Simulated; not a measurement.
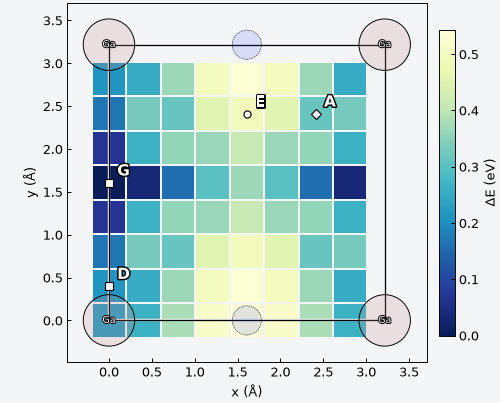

Si on a GaN(100) slab cut from the F-43m phase, its upper half relaxed before the scan (6 atoms of substrate and one adsorbate in a 1 × 1 cell). Si is moved over the surface cell; relaxed at each place: the height of the adsorbate's atoms; substrate rigid; the origin of the map has the adsorbate above Ga6. Places are given modulo a cell vector. The map is drawn in real space over the plane of the surface. The scan uses an 8 × 8 grid; 25 points were computed and 39 follow by symmetry. All energies are given in eV relative to the lowest grid point. Energies and slopes of some neighbouring points disagree (a jump in structure or state, or too coarse a mesh). The magnetic moment jumps between some neighbouring points. With one adsorbate in each 1 × 1 cell, its nearest image is 3.2 Å away, so neighbouring adsorbates interact. The calculation used DFT PBE, scalar-relativistic, plane waves, PAW. Settings: cutoff 420 eV, k-mesh 8×8×1, gaussian smearing 0.05 eV, spin-polarised.

In the figure: one coloured cell a grid point, labelled circles for the atoms of the top layer and small ones for the second layer, the outline of one cell of the plane, lettered points.

Is E the lowest point of the computed grid?

Answer. No. E lies 0.489 eV above the lowest grid point, which is at a bridge site between two Ga atoms, (0/8, 4/8) of the cell vectors.

Rank the lettered points by energy, lowest first.

Answer. G (0.000 eV), D (0.212 eV), A (0.313 eV), E (0.489 eV).

PAW datasets: the set soft_1.

Time and hardware: the run behind this (7 atoms in its input) needed 41 min of wall time on 2 threads of Intel Xeon Platinum 8488C (Sapphire Rapids). The command was `dft run input.yaml --threads 2 --pin off --max-ram 6144MiB --backend cpu --events-out ev --progress --plain --runs-dir out`. The host was shared, and the program was a development build.
